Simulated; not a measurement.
# Which axis? Three views of Ba₂ZrO₄

Ba₂ZrO₄ (space group I4/mmm, No. 139), a = 4.172 Å and c = 13.325 Å. Cell and atoms were relaxed with PBEsol.

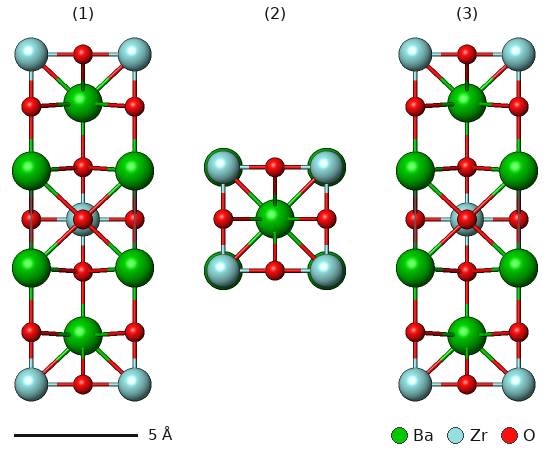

## Questions

1. Which panel looks down c?

## Answers

1. Panel (2). Down c the outline of a tetragonal cell is a square, 4.17 Å on a side. The other two show rectangles of 4.17 by 13.32 Å.

Atoms that lie behind one another merge in such a view: the 41 balls drawn show at 21 places down a, 21 places down b and 9 places down c.

The run says nothing on whether this crystal structure is the stable one.

Cost of the run (cell relaxation, PBEsol, Ba2ZrO4, 7 atoms, k-mesh 9×9×9, cutoff 420 eV): 43 s of wall time on 4 threads of Arm Neoverse V1, shared host.
